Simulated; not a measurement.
**C2H4SZn: molecular dynamics (part 1 of 2)**

System: C2H4SZn.
Method: RKS r2SCAN/def2-SVP.

The geometry comes from this level: PBE0-D4/def2-TZVP. Figures and captions count atoms from 1; the log counts them from 0 in places.

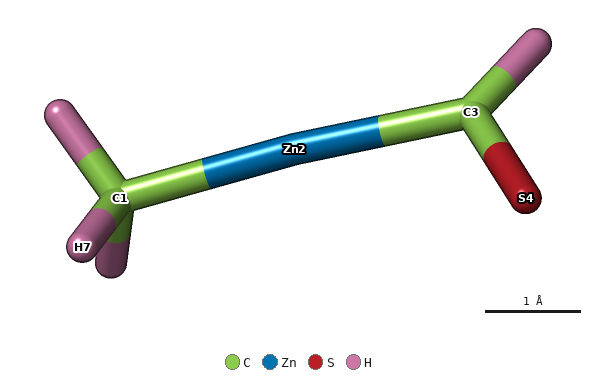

Figure 1. The structure as given in the input (stick view, seen at a tilt; atoms are numbered from 1 in the order of the input). Sticks mark near contacts.

## Key numbers

| quantity | value |
| --- | --- |
| outcome | finished |
| mean temperature over the second half | 1253 K |
| trajectory | 20 steps, 10 fs |
| ensemble | nvt_langevin |
| temperature in the input | 1500 K |
| time step | 0.5 fs |
| potential energy (last step) | −61378.2924 eV |
| SCF solution under orbital rotations (last step) | stable |
| largest force (length of the vector) (last step) | 4.212 eV/Å |
| dipole moment (last step) | 1.63 D |
| hardware | 4 threads of Intel Xeon, 15 GiB of memory available, shared host |
| wall time | 18 s (CPU time 67 s) |
| peak memory | 0.18 GiB |

So short a trajectory is not equilibrated. The logged temperature at the start can lie below the typed one, since it is counted over all degrees of freedom.

## Input
```yaml
crystal:
  periodic: [false, false, false]
  atoms:
    - {symbol: C, position_ang: [-0.803441, 1.410150, 0.545498]}
    - {symbol: Zn, position_ang: [0.253507, -0.068021, -0.113338]}
    - {symbol: C, position_ang: [1.165914, -1.670956, -0.732674]}
    - {symbol: S, position_ang: [0.265362, -3.010217, -0.573254]}
    - {symbol: H, position_ang: [-1.247004, 1.968332, -0.282310]}
    - {symbol: H, position_ang: [-0.188815, 2.099755, 1.128509]}
    - {symbol: H, position_ang: [-1.612874, 1.050738, 1.184785]}
    - {symbol: H, position_ang: [2.167341, -1.779801, -1.157226]}
basis:
  gaussian: {orbitals: def2-SVP}
hamiltonian: {xc: {name: r2SCAN}}
md: {timestep: 0.5 fs, n_steps: 20, ensemble: nvt_langevin, temperature: 1500, initial_velocities: maxwell_boltzmann, friction: 0.01, seed: 704}
```

Launch command:
```bash
dft run in.yaml --threads 4 --pin off --events-out ev --progress --plain --max-ram 10444MiB
```

## The program's output
```
Functional definition: r2SCAN
  name "r2SCAN"
  cite "Furness, Kaplan, Ning, Perdew & Sun, J. Phys. Chem. Lett. 11, 8208 (2020) doi:10.1021/acs.jpclett.0c02405"
  cite "Furness, Kaplan, Ning, Perdew & Sun, J. Phys. Chem. Lett. 11, 9248 (2020) doi:10.1021/acs.jpclett.0c03077"
  parent r2scan
  parameter k0 = 0.174
  parameter k1 = 0.065
  parameter a1 = 4.9479
  exchange = r2scan_x(k0 = k0, k1 = k1, a1 = a1)
  correlation = r2scan_c
1111 factors; their error is unknown
mean field evaluation 1: about -61365.6624 eV, gradient 7.8e1 eV
mean field evaluation 2: about -61343.8497 eV, gradient 1.2e2 eV
mean field evaluation 4: about -61378.2091 eV, gradient 1.6e1 eV
mean field evaluation 8: about -61378.9263 eV, gradient 8.1e-2 eV
mean field evaluation 16: about -61378.8649 eV, gradient 4.1e-5 eV
mean field -61378.86491536 eV, -2255.6316815506 hartree, gradient 4.1e-5 eV, S^2 0.000000; 0 other end points of the search recorded, 0 dependent functions left out
the calculation of the forces begins
reference -61378.86492826 eV, -2255.6316820247 hartree; 31, 31 occupied and 66, 66 virtual orbitals, 1111 factors
md step     0: t =     0.00 fs  T =  1312.5 K  F+E_penalty+E_count = -61378.86491536 eV  E_kin = 1.357230 eV  (28 SCF iters)
these checks for a lower state are left out or cut short: starts, cluster_reference, orbital_swaps, neighbouring_geometries, increment
1111 factors; their error is unknown
mean field -61378.85808219 eV, -2255.6314304363 hartree, gradient 8.3e-6 eV, S^2 0.000000; 0 other end points of the search recorded, 0 dependent functions left out
[... from here on the field's lines of each further geometry are left out, up to the last ...]
md step     1: t =     0.50 fs  T =  1364.0 K  F+E_penalty+E_count = -61378.85808219 eV  E_kin = 1.410531 eV  (32 SCF iters)
md step     2: t =     1.00 fs  T =  1242.6 K  F+E_penalty+E_count = -61378.79270351 eV  E_kin = 1.284967 eV  (33 SCF iters)
md step     3: t =     1.50 fs  T =  1233.9 K  F+E_penalty+E_count = -61378.70030637 eV  E_kin = 1.275950 eV  (32 SCF iters)
md step     4: t =     2.00 fs  T =  1211.2 K  F+E_penalty+E_count = -61378.60485785 eV  E_kin = 1.252469 eV  (32 SCF iters)
md step     5: t =     2.50 fs  T =  1217.1 K  F+E_penalty+E_count = -61378.51799415 eV  E_kin = 1.258630 eV  (33 SCF iters)
md step     6: t =     3.00 fs  T =  1214.2 K  F+E_penalty+E_count = -61378.45047837 eV  E_kin = 1.255555 eV  (33 SCF iters)
md step     7: t =     3.50 fs  T =  1200.8 K  F+E_penalty+E_count = -61378.40537136 eV  E_kin = 1.241697 eV  (32 SCF iters)
md step     8: t =     4.00 fs  T =  1299.0 K  F+E_penalty+E_count = -61378.39703118 eV  E_kin = 1.343310 eV  (31 SCF iters)
md step     9: t =     4.50 fs  T =  1323.7 K  F+E_penalty+E_count = -61378.42983430 eV  E_kin = 1.368769 eV  (31 SCF iters)
md step    10: t =     5.00 fs  T =  1374.6 K  F+E_penalty+E_count = -61378.48813599 eV  E_kin = 1.421431 eV  (31 SCF iters)
md step    11: t =     5.50 fs  T =  1427.9 K  F+E_penalty+E_count = -61378.55235297 eV  E_kin = 1.476578 eV  (32 SCF iters)
md step    12: t =     6.00 fs  T =  1488.7 K  F+E_penalty+E_count = -61378.59772484 eV  E_kin = 1.539403 eV  (32 SCF iters)
md step    13: t =     6.50 fs  T =  1442.9 K  F+E_penalty+E_count = -61378.60618381 eV  E_kin = 1.492122 eV  (31 SCF iters)
md step    14: t =     7.00 fs  T =  1398.5 K  F+E_penalty+E_count = -61378.56909950 eV  E_kin = 1.446136 eV  (32 SCF iters)
md step    15: t =     7.50 fs  T =  1285.9 K  F+E_penalty+E_count = -61378.49002434 eV  E_kin = 1.329685 eV  (32 SCF iters)
md step    16: t =     8.00 fs  T =  1142.1 K  F+E_penalty+E_count = -61378.38352235 eV  E_kin = 1.181012 eV  (31 SCF iters)
md step    17: t =     8.50 fs  T =  1046.9 K  F+E_penalty+E_count = -61378.28611339 eV  E_kin = 1.082599 eV  (30 SCF iters)
md step    18: t =     9.00 fs  T =  1045.8 K  F+E_penalty+E_count = -61378.23599462 eV  E_kin = 1.081488 eV  (31 SCF iters)
md step    19: t =     9.50 fs  T =  1054.3 K  F+E_penalty+E_count = -61378.24439954 eV  E_kin = 1.090250 eV  (33 SCF iters)
the calculation of the forces begins
reference -61378.29240394 eV, -2255.6106421439 hartree; 31, 31 occupied and 66, 66 virtual orbitals, 1111 factors
1111 factors; their error is unknown
mean field evaluation 192: about -61378.2924 eV, gradient 2.3e-3 eV
mean field -61378.29239111 eV, -2255.6106416726 hartree, gradient 9.1e-6 eV, S^2 0.000000; 1 other end points of the search recorded, 0 dependent functions left out
the calculation of the forces begins
reference -61378.29240394 eV, -2255.6106421439 hartree; 31, 31 occupied and 66, 66 virtual orbitals, 1111 factors
md step    20: t =    10.00 fs  T =  1072.6 K  F+E_penalty+E_count = -61378.29239111 eV  E_kin = 1.109158 eV  (30 SCF iters)
```

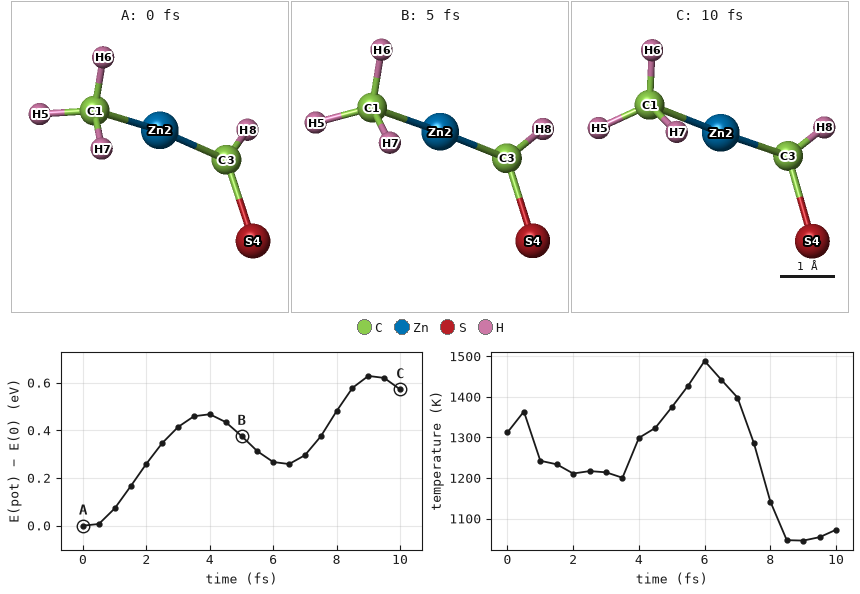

Figure 2. Frames of the molecular dynamics (ball-and-stick, seen at a tilt) above the curves, on which the letters mark them. The trajectory kept here has 21 frames over 10 fs. The temperature starts at 1312 K, ranges from 1046 to 1489 K and averages 1253 K over the second half. The potential energy ends 0.573 eV above its first value. After an unweighted best fit of the last frame on the first, the root-mean-square displacement is 0.25 Å, and H8 has moved furthest (0.40 Å).

```
Total energy: -61378.29240394 eV, -2255.6106421439 hartree
Atom 0 at    -0.741315     1.611976     0.464084 Å, force     0.377894    -3.841899     0.956123 eV/Å
Atom 1 at     0.269538    -0.121294    -0.120102 Å, force    -0.264430     1.517718    -0.128000 eV/Å
Atom 2 at     1.262113    -1.715712    -0.642972 Å, force    -4.140430    -0.296810     0.713153 eV/Å
Atom 3 at     0.182586    -3.007603    -0.630252 Å, force     0.577659     0.978305    -0.215351 eV/Å
Atom 4 at    -1.419671     1.980423    -0.258514 Å, force    -0.735406     0.797329    -1.113568 eV/Å
Atom 5 at    -0.111368     2.310905     0.951662 Å, force     0.960893     1.207564     0.194437 eV/Å
Atom 6 at    -1.345689     1.170494     1.292388 Å, force    -0.072089     0.260851    -0.253306 eV/Å
Atom 7 at     2.238935    -2.014215    -0.559086 Å, force     3.295909    -0.623058    -0.153488 eV/Å
Dipole moment:     0.155937     0.280773     0.109316 e Å
```

## Trajectory as extended XYZ (Å, eV, eV/Å), 21 frames, from step=0 to step=20
```
8
Properties=species:S:1:pos:R:3:forces:R:3 step=0 time_fs=0.0 energy=-61378.86491 temperature=1312.5
C    -0.8034    1.4102    0.5455    0.2668  -0.3970  -0.1710
Zn    0.2535   -0.0680   -0.1133    0.0207  -0.0114  -0.0085
C     1.1659   -1.6710   -0.7327   -0.0829   0.6091   0.1271
S     0.2654   -3.0102   -0.5733   -0.4059  -0.5282   0.0840
H    -1.2470    1.9683   -0.2823   -0.1505   0.1910  -0.2337
H    -0.1888    2.0998    1.1285    0.1658   0.2262   0.1828
H    -1.6129    1.0507    1.1848   -0.2642  -0.0787   0.2044
H     2.1673   -1.7798   -1.1572    0.4503  -0.0110  -0.1849
8
Properties=species:S:1:pos:R:3:forces:R:3 step=1 time_fs=0.5 energy=-61378.85808 temperature=1364.0
C    -0.8018    1.4187    0.5431    0.4965   0.0981   0.2449
Zn    0.2541   -0.0699   -0.1136   -0.0172   0.1061   0.0032
C     1.1661   -1.6727   -0.7261    0.8778   0.3907  -0.2300
S     0.2615   -3.0090   -0.5757   -0.4908  -0.5546   0.0946
H    -1.2592    1.9766   -0.2890    0.0062   0.0664   0.0100
H    -0.1635    2.1245    1.1388   -0.4194  -0.3682  -0.3458
H    -1.6133    1.0526    1.1921   -0.0193   0.0552   0.0491
H     2.2026   -1.8107   -1.1394   -0.4338   0.2063   0.1739
8
Properties=species:S:1:pos:R:3:forces:R:3 step=2 time_fs=1.0 energy=-61378.79270 temperature=1242.6
C    -0.8000    1.4275    0.5403    0.6487   0.4334   0.5430
Zn    0.2545   -0.0717   -0.1140   -0.0493   0.2174   0.0164
C     1.1664   -1.6744   -0.7195    1.6771   0.1462  -0.4868
S     0.2578   -3.0080   -0.5784   -0.5622  -0.5623   0.1007
H    -1.2706    1.9838   -0.2957    0.1429  -0.0292   0.2099
H    -0.1409    2.1474    1.1470   -0.8588  -0.8007  -0.7396
H    -1.6122    1.0565    1.1989    0.1733   0.1618  -0.0792
H     2.2376   -1.8420   -1.1206   -1.1718   0.4334   0.4358
8
Properties=species:S:1:pos:R:3:forces:R:3 step=3 time_fs=1.5 energy=-61378.70031 temperature=1233.9
C    -0.7974    1.4368    0.5372    0.7181   0.6130   0.7541
Zn    0.2550   -0.0738   -0.1142   -0.0778   0.3285   0.0266
C     1.1675   -1.6761   -0.7134    2.2374  -0.1106  -0.6271
S     0.2539   -3.0074   -0.5809   -0.6098  -0.5389   0.1005
H    -1.2825    1.9900   -0.3008    0.2613  -0.0991   0.3656
H    -0.1219    2.1674    1.1526   -1.1636  -1.0886  -1.0148
H    -1.6084    1.0600    1.2058    0.3295   0.2522  -0.1921
H     2.2685   -1.8725   -1.0996   -1.6950   0.6434   0.5871
8
Properties=species:S:1:pos:R:3:forces:R:3 step=4 time_fs=2.0 energy=-61378.60486 temperature=1211.2
C    -0.7941    1.4469    0.5338    0.7349   0.6572   0.8841
Zn    0.2557   -0.0762   -0.1142   -0.1086   0.4481   0.0353
C     1.1691   -1.6771   -0.7075    2.6105  -0.3905  -0.6818
S     0.2500   -3.0072   -0.5837   -0.6285  -0.4770   0.0934
H    -1.2953    1.9940   -0.3053    0.3686  -0.1415   0.4871
H    -0.1056    2.1841    1.1549   -1.3697  -1.2604  -1.1975
H    -1.6016    1.0619    1.2114    0.4482   0.3320  -0.2782
H     2.2948   -1.9014   -1.0754   -2.0554   0.8320   0.6576
8
Properties=species:S:1:pos:R:3:forces:R:3 step=5 time_fs=2.5 energy=-61378.51799 temperature=1217.1
C    -0.7906    1.4578    0.5301    0.7467   0.6129   0.9260
Zn    0.2567   -0.0789   -0.1142   -0.1430   0.5740   0.0438
C     1.1714   -1.6779   -0.7020    2.8615  -0.6733  -0.6807
S     0.2460   -3.0072   -0.5866   -0.6193  -0.3876   0.0797
H    -1.3075    1.9965   -0.3106    0.4685  -0.1672   0.5961
H    -0.0929    2.1966    1.1558   -1.4976  -1.3398  -1.3192
H    -1.5918    1.0627    1.2147    0.4999   0.3886  -0.3225
H     2.3180   -1.9274   -1.0485   -2.3168   0.9923   0.6768
```
